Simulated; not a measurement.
# GaBH (quartet): PBE, BLYP, r2SCAN, B97M-V, PBE0, B3LYP, wB97M-V, B2PLYP over vertical spin and charge gaps, def2-QZVPP

Aim: run GaBH (quartet) with these functionals over vertical spin and charge gaps, and hold them against the top wave-function level at the same points.

Computed with an electronic-structure code, Gaussian basis. Level: def2-QZVPP, all electrons in the functionals, frozen cores in the correlation of double hybrids and RPA.

To be run: PBE, BLYP, r2SCAN, B97M-V, PBE0, B3LYP, wB97M-V, B2PLYP, at charge 0, quartet; charge 0, doublet; charge 0, sextet; charge 1, triplet; charge 1, quintet (not every functional at every point).

10 further runs of the same task are left out: 2 that didn't finish, 8 set aside as unsound or not needed.

### Step 1. The geometry

The geometry is a PBE0/def2-TZVP stationary point (not a proven minimum). No spin-orbit coupling is included. The filled d shell of Ga may be among the frozen orbitals whatever the setting's name suggests; the logs give the count.

3 atoms, charge 0, spin multiplicity 4.

Atoms are counted from 1 here; the program's logs count them from 0.

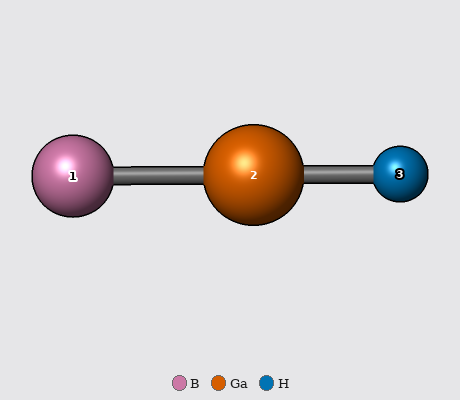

The structure; boron pink, gallium orange, hydrogen blue; atoms are numbered from 1 in the order of the file.

No dispersion term is added; B97M-V, wB97M-V hold VV10 nonlocal correlation. B3LYP takes the VWN-RPA correlation.

The geometry shown and the zero of energy belong to the point charge 0, quartet. The yardstick, RCCSD(T), and other wave-function levels (R restricted, U unrestricted, valence and pair active spaces) come from earlier runs.

### Step 2. PBE, charge 0, quartet

in.yaml

```yaml
crystal:
  periodic: [false, false, false]
  atoms:
    - {symbol: B, position_ang: [0.000000, 0.000000, 1.782800]}
    - {symbol: Ga, position_ang: [0.000000, 0.000000, -0.119700]}
    - {symbol: H, position_ang: [0.000000, 0.000000, -1.663100]}
basis:
  gaussian: {orbitals: "def2-QZVPP.json"}
magnetization: {spin_polarized: true, initial_magnetization: 3}
hamiltonian: {xc: {name: PBE}}
output: {orbitals: {seedname: orbitals}}
```

The run is started by

```
dft run in.yaml --threads 1 --pin off --events-out ev --progress --plain --max-ram 2393MiB
```

The program printed:

```text
Functional definition: PBE
  name "PBE"
  cite "Perdew, Burke & Ernzerhof, Phys. Rev. Lett. 77, 3865 (1996) doi:10.1103/PhysRevLett.77.3865"
  parent pbe
  parameter kappa = 0.804
  parameter beta = 0.06672455060314922
  exchange = pbe_x(kappa = kappa, mu = beta*pi^2/3)
  correlation = pbe_c(beta = beta)
768 factors; their error is unknown
mean field evaluation 1: about -53054.6217 eV, gradient 3.0e1 eV
mean field evaluation 2: about -53041.8099 eV, gradient 5.8e1 eV
mean field evaluation 4: about -53057.7093 eV, gradient 5.2e0 eV
mean field evaluation 8: about -53057.9293 eV, gradient 1.9e-1 eV
mean field evaluation 16: about -53057.9242 eV, gradient 1.3e-4 eV
mean field -53057.92422467 eV, -1949.8427513038 hartree, gradient 1.1e-5 eV, S^2 3.751493; 0 other end points of the search recorded, 0 dependent functions left out
reference -53057.92427088 eV, -1949.8427530021 hartree; 20, 17 occupied and 156, 159 virtual orbitals, 768 factors
Total energy: -53057.92427088 eV, -1949.8427530021 hartree
```

Run time: 4.1 s. Hardware: 1 thread of Arm Neoverse V2, shared host.

From the report: ⟨S²⟩ of the determinant 3.751 (pure quartet: 3.75).

### Step 3. PBE, charge 1, triplet

in.yaml: that of step 2 with these lines changed.

```diff
@@ -8,3 +8,4 @@
   gaussian: {orbitals: "def2-QZVPP.json"}
-magnetization: {spin_polarized: true, initial_magnetization: 3}
+total_charge: 1
+magnetization: {spin_polarized: true, initial_magnetization: 2}
 hamiltonian: {xc: {name: PBE}}
```

Launched as before.

The program printed:

```text
Functional definition: PBE
  name "PBE"
  cite "Perdew, Burke & Ernzerhof, Phys. Rev. Lett. 77, 3865 (1996) doi:10.1103/PhysRevLett.77.3865"
  parent pbe
  parameter kappa = 0.804
  parameter beta = 0.06672455060314922
  exchange = pbe_x(kappa = kappa, mu = beta*pi^2/3)
  correlation = pbe_c(beta = beta)
768 factors; their error is unknown
mean field evaluation 1: about -53047.6963 eV, gradient 2.3e1 eV
mean field evaluation 2: about -53045.8467 eV, gradient 3.5e1 eV
mean field evaluation 4: about -53049.7535 eV, gradient 5.8e-1 eV
mean field evaluation 8: about -53049.7544 eV, gradient 3.2e-2 eV
mean field evaluation 16: about -53049.7487 eV, gradient 2.2e-5 eV
mean field evaluation 32: about -53048.5699 eV, gradient 9.5e-1 eV
mean field -53049.74867635 eV, -1949.5423054449 hartree, gradient 2.2e-5 eV, S^2 2.001797; 4 other end points of the search recorded, 0 dependent functions left out
reference -53049.74872498 eV, -1949.5423072318 hartree; 19, 17 occupied and 157, 159 virtual orbitals, 768 factors
Total energy: -53049.74872498 eV, -1949.5423072318 hartree
```

Run time: 12 s. Hardware: 1 thread of Arm Neoverse V2, shared host; peak memory 0.31 GiB.

From the report: ⟨S²⟩ of the determinant 2.002 (pure triplet: 2.00).

From charge 0, quartet: +8.176 eV.

### Step 4. PBE, charge 1, quintet

in.yaml: that of step 3 with these lines changed.

```diff
@@ -9,3 +9,3 @@
 total_charge: 1
-magnetization: {spin_polarized: true, initial_magnetization: 2}
+magnetization: {spin_polarized: true, initial_magnetization: 4}
 hamiltonian: {xc: {name: PBE}}
```

Same command.

The program printed:

```text
Functional definition: PBE
  name "PBE"
  cite "Perdew, Burke & Ernzerhof, Phys. Rev. Lett. 77, 3865 (1996) doi:10.1103/PhysRevLett.77.3865"
  parent pbe
  parameter kappa = 0.804
  parameter beta = 0.06672455060314922
  exchange = pbe_x(kappa = kappa, mu = beta*pi^2/3)
  correlation = pbe_c(beta = beta)
768 factors; their error is unknown
mean field evaluation 1: about -53036.9476 eV, gradient 3.8e1 eV
mean field evaluation 2: about -52997.6830 eV, gradient 7.9e1 eV
mean field evaluation 4: about -53045.6090 eV, gradient 6.2e0 eV
mean field evaluation 8: about -53045.8591 eV, gradient 5.6e-1 eV
mean field evaluation 16: about -53045.8550 eV, gradient 4.2e-5 eV
mean field -53045.85496276 eV, -1949.3992141096 hartree, gradient 4.2e-5 eV, S^2 6.005912; 0 other end points of the search recorded, 0 dependent functions left out
reference -53045.85501480 eV, -1949.3992160218 hartree; 20, 16 occupied and 156, 160 virtual orbitals, 768 factors
Total energy: -53045.85501480 eV, -1949.3992160218 hartree
```

Wall time 4 s (1 thread of Arm Neoverse V2, shared host).

From the report: ⟨S²⟩ of the determinant 6.006 (pure quintet: 6.00).

From charge 0, quartet: +12.069 eV.

### Step 5. BLYP, charge 0, quartet

in.yaml: that of step 4 with these lines changed.

```diff
@@ -8,5 +8,3 @@
   gaussian: {orbitals: "def2-QZVPP.json"}
-total_charge: 1
-magnetization: {spin_polarized: true, initial_magnetization: 4}
-hamiltonian: {xc: {name: PBE}}
-output: {orbitals: {seedname: orbitals}}
+magnetization: {spin_polarized: true, initial_magnetization: 3}
+hamiltonian: {xc: {name: BLYP}}
```

Same command.

The program printed:

```text
Functional definition: BLYP
  name "BLYP"
  cite "Becke, Phys. Rev. A 38, 3098 (1988) doi:10.1103/PhysRevA.38.3098"
  cite "Lee, Yang & Parr, Phys. Rev. B 37, 785 (1988) doi:10.1103/PhysRevB.37.785"
  parameter beta = 0.0042
  parameter a = 0.04918
  parameter b = 0.132
  parameter c = 0.2533
  parameter d = 0.349
  exchange = b88_x(beta = beta)
  correlation = lyp_c(a = a, b = b, c = c, d = d)
768 factors; their error is unknown
mean field evaluation 1: about -53064.8210 eV, gradient 3.2e1 eV
mean field evaluation 2: about -53049.8906 eV, gradient 6.2e1 eV
mean field evaluation 4: about -53068.2728 eV, gradient 6.0e0 eV
mean field evaluation 8: about -53068.5824 eV, gradient 1.2e-1 eV
mean field evaluation 16: about -53068.5772 eV, gradient 2.0e-5 eV
mean field -53068.57717281 eV, -1950.2342399274 hartree, gradient 2.0e-5 eV, S^2 3.751286; 0 other end points of the search recorded, 0 dependent functions left out
reference -53068.57744723 eV, -1950.2342500121 hartree; 20, 17 occupied and 156, 159 virtual orbitals, 768 factors
Total energy: -53068.57744723 eV, -1950.2342500121 hartree
```

Run time: 4.9 s. Hardware: 1 thread of Arm Neoverse V2, shared host.

From the report: ⟨S²⟩ of the determinant 3.751 (pure quartet: 3.75).

### Step 6. BLYP, charge 1, triplet

in.yaml: that of step 5 with these lines changed.

```diff
@@ -8,3 +8,4 @@
   gaussian: {orbitals: "def2-QZVPP.json"}
-magnetization: {spin_polarized: true, initial_magnetization: 3}
+total_charge: 1
+magnetization: {spin_polarized: true, initial_magnetization: 2}
 hamiltonian: {xc: {name: BLYP}}
```

The command is unchanged.

The program printed:

```text
Functional definition: BLYP
  name "BLYP"
  cite "Becke, Phys. Rev. A 38, 3098 (1988) doi:10.1103/PhysRevA.38.3098"
  cite "Lee, Yang & Parr, Phys. Rev. B 37, 785 (1988) doi:10.1103/PhysRevB.37.785"
  parameter beta = 0.0042
  parameter a = 0.04918
  parameter b = 0.132
  parameter c = 0.2533
  parameter d = 0.349
  exchange = b88_x(beta = beta)
  correlation = lyp_c(a = a, b = b, c = c, d = d)
768 factors; their error is unknown
mean field evaluation 1: about -53058.3467 eV, gradient 2.4e1 eV
mean field evaluation 2: about -53055.8118 eV, gradient 3.8e1 eV
mean field evaluation 4: about -53060.6755 eV, gradient 7.5e-1 eV
mean field evaluation 8: about -53060.6791 eV, gradient 3.8e-2 eV
mean field evaluation 16: about -53060.6733 eV, gradient 3.6e-5 eV
mean field evaluation 32: about -53059.4625 eV, gradient 9.8e-1 eV
mean field -53060.67332099 eV, -1949.9437787304 hartree, gradient 3.6e-5 eV, S^2 2.001825; 4 other end points of the search recorded, 0 dependent functions left out
reference -53060.67361440 eV, -1949.9437895128 hartree; 19, 17 occupied and 157, 159 virtual orbitals, 768 factors
Total energy: -53060.67361440 eV, -1949.9437895128 hartree
```

Run time: 13 s. Hardware: 1 thread of Arm Neoverse V2, shared host; peak memory 0.31 GiB.

From the report: ⟨S²⟩ of the determinant 2.002 (pure triplet: 2.00).

From charge 0, quartet: +7.904 eV.

### Step 7. BLYP, charge 1, quintet

in.yaml: that of step 6 with these lines changed.

```diff
@@ -9,3 +9,3 @@
 total_charge: 1
-magnetization: {spin_polarized: true, initial_magnetization: 2}
+magnetization: {spin_polarized: true, initial_magnetization: 4}
 hamiltonian: {xc: {name: BLYP}}
```

The command is unchanged.

The program printed:

```text
Functional definition: BLYP
  name "BLYP"
  cite "Becke, Phys. Rev. A 38, 3098 (1988) doi:10.1103/PhysRevA.38.3098"
  cite "Lee, Yang & Parr, Phys. Rev. B 37, 785 (1988) doi:10.1103/PhysRevB.37.785"
  parameter beta = 0.0042
  parameter a = 0.04918
  parameter b = 0.132
  parameter c = 0.2533
  parameter d = 0.349
  exchange = b88_x(beta = beta)
  correlation = lyp_c(a = a, b = b, c = c, d = d)
768 factors; their error is unknown
mean field evaluation 1: about -53046.9983 eV, gradient 4.0e1 eV
mean field evaluation 2: about -53006.8448 eV, gradient 8.1e1 eV
mean field evaluation 4: about -53056.2234 eV, gradient 6.5e0 eV
mean field evaluation 8: about -53056.5095 eV, gradient 3.6e-1 eV
mean field evaluation 16: about -53056.5041 eV, gradient 6.4e-5 eV
mean field -53056.50409137 eV, -1949.7905623676 hartree, gradient 6.4e-5 eV, S^2 6.005430; 0 other end points of the search recorded, 0 dependent functions left out
reference -53056.50437948 eV, -1949.7905729557 hartree; 20, 16 occupied and 156, 160 virtual orbitals, 768 factors
Total energy: -53056.50437948 eV, -1949.7905729557 hartree
```

Wall time 4.5 s (1 thread of Arm Neoverse V2, shared host).

From the report: ⟨S²⟩ of the determinant 6.005 (pure quintet: 6.00).

From charge 0, quartet: +12.073 eV.

### Step 8. r2SCAN, charge 0, quartet

in.yaml: that of step 7 with these lines changed.

```diff
@@ -8,4 +8,3 @@
   gaussian: {orbitals: "def2-QZVPP.json"}
-total_charge: 1
-magnetization: {spin_polarized: true, initial_magnetization: 4}
-hamiltonian: {xc: {name: BLYP}}
+magnetization: {spin_polarized: true, initial_magnetization: 3}
+hamiltonian: {xc: {name: r2SCAN}}
```

Same command.

The program printed:

```text
Functional definition: r2SCAN
  name "r2SCAN"
  cite "Furness, Kaplan, Ning, Perdew & Sun, J. Phys. Chem. Lett. 11, 8208 (2020) doi:10.1021/acs.jpclett.0c02405"
  cite "Furness, Kaplan, Ning, Perdew & Sun, J. Phys. Chem. Lett. 11, 9248 (2020) doi:10.1021/acs.jpclett.0c03077"
  parent r2scan
  parameter k0 = 0.174
  parameter k1 = 0.065
  parameter a1 = 4.9479
  exchange = r2scan_x(k0 = k0, k1 = k1, a1 = a1)
  correlation = r2scan_c
768 factors; their error is unknown
mean field evaluation 1: about -53064.1561 eV, gradient 2.3e1 eV
mean field evaluation 2: about -53057.5703 eV, gradient 4.3e1 eV
mean field evaluation 4: about -53066.2996 eV, gradient 2.7e0 eV
mean field evaluation 8: about -53066.3594 eV, gradient 7.5e-2 eV
mean field evaluation 16: about -53066.3541 eV, gradient 1.0e-5 eV
mean field -53066.35406192 eV, -1950.1525421088 hartree, gradient 2.3e-5 eV, S^2 3.753477; 0 other end points of the search recorded, 0 dependent functions left out
reference -53066.35408332 eV, -1950.1525428953 hartree; 20, 17 occupied and 156, 159 virtual orbitals, 768 factors
Total energy: -53066.35408332 eV, -1950.1525428953 hartree
```

Run time: 10 s. Hardware: 1 thread of Arm Neoverse V2, shared host.

From the report: ⟨S²⟩ of the determinant 3.753 (pure quartet: 3.75).

### Step 9. r2SCAN, charge 1, triplet

in.yaml: that of step 8 with these lines changed.

```diff
@@ -8,3 +8,4 @@
   gaussian: {orbitals: "def2-QZVPP.json"}
-magnetization: {spin_polarized: true, initial_magnetization: 3}
+total_charge: 1
+magnetization: {spin_polarized: true, initial_magnetization: 2}
 hamiltonian: {xc: {name: r2SCAN}}
```

Launched as before.

The program printed:

```text
Functional definition: r2SCAN
  name "r2SCAN"
  cite "Furness, Kaplan, Ning, Perdew & Sun, J. Phys. Chem. Lett. 11, 8208 (2020) doi:10.1021/acs.jpclett.0c02405"
  cite "Furness, Kaplan, Ning, Perdew & Sun, J. Phys. Chem. Lett. 11, 9248 (2020) doi:10.1021/acs.jpclett.0c03077"
  parent r2scan
  parameter k0 = 0.174
  parameter k1 = 0.065
  parameter a1 = 4.9479
  exchange = r2scan_x(k0 = k0, k1 = k1, a1 = a1)
  correlation = r2scan_c
768 factors; their error is unknown
mean field evaluation 1: about -53056.7997 eV, gradient 1.7e1 eV
mean field evaluation 2: about -53056.6149 eV, gradient 2.2e1 eV
mean field evaluation 4: about -53058.1338 eV, gradient 9.2e-1 eV
mean field evaluation 8: about -53058.1312 eV, gradient 2.3e-2 eV
mean field evaluation 16: about -53058.1312 eV, gradient 4.8e-5 eV
mean field -53058.13124186 eV, -1949.8503590452 hartree, gradient 4.8e-5 eV, S^2 2.004289; 1 other end points of the search recorded, 0 dependent functions left out
reference -53058.13125931 eV, -1949.8503596866 hartree; 19, 17 occupied and 157, 159 virtual orbitals, 768 factors
Total energy: -53058.13125931 eV, -1949.8503596866 hartree
```

Wall time 13 s (1 thread of Arm Neoverse V2, shared host); peak memory 0.31 GiB.

From the report: ⟨S²⟩ of the determinant 2.004 (pure triplet: 2.00).

From charge 0, quartet: +8.223 eV.

### Step 10. r2SCAN, charge 1, quintet

in.yaml: that of step 9 with these lines changed.

```diff
@@ -9,3 +9,3 @@
 total_charge: 1
-magnetization: {spin_polarized: true, initial_magnetization: 2}
+magnetization: {spin_polarized: true, initial_magnetization: 4}
 hamiltonian: {xc: {name: r2SCAN}}
```

The command is unchanged.

The program printed:

```text
Functional definition: r2SCAN
  name "r2SCAN"
  cite "Furness, Kaplan, Ning, Perdew & Sun, J. Phys. Chem. Lett. 11, 8208 (2020) doi:10.1021/acs.jpclett.0c02405"
  cite "Furness, Kaplan, Ning, Perdew & Sun, J. Phys. Chem. Lett. 11, 9248 (2020) doi:10.1021/acs.jpclett.0c03077"
  parent r2scan
  parameter k0 = 0.174
  parameter k1 = 0.065
  parameter a1 = 4.9479
  exchange = r2scan_x(k0 = k0, k1 = k1, a1 = a1)
  correlation = r2scan_c
768 factors; their error is unknown
mean field evaluation 1: about -53047.4125 eV, gradient 3.2e1 eV
mean field evaluation 2: about -53015.1214 eV, gradient 7.0e1 eV
mean field evaluation 4: about -53054.1944 eV, gradient 3.6e0 eV
mean field evaluation 8: about -53054.2965 eV, gradient 2.7e-1 eV
mean field evaluation 16: about -53054.2883 eV, gradient 1.2e-4 eV
mean field -53054.28827862 eV, -1949.7091327512 hartree, gradient 3.0e-5 eV, S^2 6.011180; 0 other end points of the search recorded, 0 dependent functions left out
reference -53054.28829717 eV, -1949.7091334329 hartree; 20, 16 occupied and 156, 160 virtual orbitals, 768 factors
Total energy: -53054.28829717 eV, -1949.7091334329 hartree
```

It took 9 s on 1 thread of Arm Neoverse V2, shared host.

From the report: ⟨S²⟩ of the determinant 6.011 (pure quintet: 6.00).

From charge 0, quartet: +12.066 eV.

### Step 11. B97M-V, charge 0, quartet

in.yaml: that of step 10 with these lines changed.

```diff
@@ -8,4 +8,3 @@
   gaussian: {orbitals: "def2-QZVPP.json"}
-total_charge: 1
-magnetization: {spin_polarized: true, initial_magnetization: 4}
-hamiltonian: {xc: {name: r2SCAN}}
+magnetization: {spin_polarized: true, initial_magnetization: 3}
+hamiltonian: {xc: {name: B97M-V}}
```

The command is unchanged.

The program printed, shortened:

```text
Functional definition: B97M-V
  name "B97M-V"
  cite "Mardirossian & Head-Gordon, J. Chem. Phys. 142, 074111 (2015) doi:10.1063/1.4907719"
  cite "Becke, J. Chem. Phys. 107, 8554 (1997) doi:10.1063/1.475007"
  cite "Vydrov & Van Voorhis, J. Chem. Phys. 133, 244103 (2010) doi:10.1063/1.3521275"
  # Of w^i u^j: cxij and so on, Table III.
[...]
  gx(w, u) = cx00 + cx01*u + cx02*u^2 + (cx10 + cx11*u)*w
  gss(w, u) = css00 + css02*u^2 + css10*w + (css32*w^3 + css42*w^4)*u^2
  gos(w, u) = cos00 + cos01*u + cos03*u^3 + cos10*w + cos32*w^3*u^2
[...]
      + integral(e_c_pw_mod_opposite_spin*gos(b97_w_opposite, b97_u_opposite)) + vv10(b, c)
768 factors; their error is unknown
[...]
mean field -53057.18957408 eV, -1949.8157533927 hartree, gradient 5.4e-5 eV, S^2 3.753360; 0 other end points of the search recorded, 0 dependent functions left out
reference -53057.18963885 eV, -1949.8157557729 hartree; 20, 17 occupied and 156, 159 virtual orbitals, 768 factors
Total energy: -53057.18963885 eV, -1949.8157557729 hartree
```

Run time: 17 s. Hardware: 1 thread of Arm Neoverse V2, shared host; peak memory 0.28 GiB.

From the report: ⟨S²⟩ of the determinant 3.753 (pure quartet: 3.75).

### Step 12. B97M-V, charge 1, triplet

in.yaml: that of step 11 with these lines changed.

```diff
@@ -8,3 +8,4 @@
   gaussian: {orbitals: "def2-QZVPP.json"}
-magnetization: {spin_polarized: true, initial_magnetization: 3}
+total_charge: 1
+magnetization: {spin_polarized: true, initial_magnetization: 2}
 hamiltonian: {xc: {name: B97M-V}}
```

Same command.

The program printed, shortened:

```text
Functional definition: B97M-V
  name "B97M-V"
  cite "Mardirossian & Head-Gordon, J. Chem. Phys. 142, 074111 (2015) doi:10.1063/1.4907719"
  cite "Becke, J. Chem. Phys. 107, 8554 (1997) doi:10.1063/1.475007"
  cite "Vydrov & Van Voorhis, J. Chem. Phys. 133, 244103 (2010) doi:10.1063/1.3521275"
  # Of w^i u^j: cxij and so on, Table III.
[...]
  gx(w, u) = cx00 + cx01*u + cx02*u^2 + (cx10 + cx11*u)*w
  gss(w, u) = css00 + css02*u^2 + css10*w + (css32*w^3 + css42*w^4)*u^2
  gos(w, u) = cos00 + cos01*u + cos03*u^3 + cos10*w + cos32*w^3*u^2
[...]
      + integral(e_c_pw_mod_opposite_spin*gos(b97_w_opposite, b97_u_opposite)) + vv10(b, c)
768 factors; their error is unknown
[...]
mean field -53049.06769391 eV, -1949.5172798017 hartree, gradient 4.3e-5 eV, S^2 2.002051; 4 other end points of the search recorded, 0 dependent functions left out
reference -53049.06776366 eV, -1949.5172823649 hartree; 19, 17 occupied and 157, 159 virtual orbitals, 768 factors
Total energy: -53049.06776366 eV, -1949.5172823649 hartree
```

Wall time 40 s (1 thread of Arm Neoverse V2, shared host); peak memory 0.4 GiB.

From the report: ⟨S²⟩ of the determinant 2.002 (pure triplet: 2.00).

From charge 0, quartet: +8.122 eV.

### Step 13. B97M-V, charge 1, quintet

in.yaml: that of step 12 with these lines changed.

```diff
@@ -9,3 +9,3 @@
 total_charge: 1
-magnetization: {spin_polarized: true, initial_magnetization: 2}
+magnetization: {spin_polarized: true, initial_magnetization: 4}
 hamiltonian: {xc: {name: B97M-V}}
```

Same command.

The program printed, shortened:

```text
Functional definition: B97M-V
  name "B97M-V"
  cite "Mardirossian & Head-Gordon, J. Chem. Phys. 142, 074111 (2015) doi:10.1063/1.4907719"
  cite "Becke, J. Chem. Phys. 107, 8554 (1997) doi:10.1063/1.475007"
  cite "Vydrov & Van Voorhis, J. Chem. Phys. 133, 244103 (2010) doi:10.1063/1.3521275"
  # Of w^i u^j: cxij and so on, Table III.
[...]
  gx(w, u) = cx00 + cx01*u + cx02*u^2 + (cx10 + cx11*u)*w
  gss(w, u) = css00 + css02*u^2 + css10*w + (css32*w^3 + css42*w^4)*u^2
  gos(w, u) = cos00 + cos01*u + cos03*u^3 + cos10*w + cos32*w^3*u^2
[...]
      + integral(e_c_pw_mod_opposite_spin*gos(b97_w_opposite, b97_u_opposite)) + vv10(b, c)
768 factors; their error is unknown
[...]
mean field -53044.80556175 eV, -1949.3606493336 hartree, gradient 7.8e-5 eV, S^2 6.008397; 0 other end points of the search recorded, 0 dependent functions left out
reference -53044.80563528 eV, -1949.3606520359 hartree; 20, 16 occupied and 156, 160 virtual orbitals, 768 factors
Total energy: -53044.80563528 eV, -1949.3606520359 hartree
```

Wall time 13 s (1 thread of Arm Neoverse V2, shared host); peak memory 0.28 GiB.

From the report: ⟨S²⟩ of the determinant 6.008 (pure quintet: 6.00).

From charge 0, quartet: +12.384 eV.

(Part 1 of 2 ends here.)
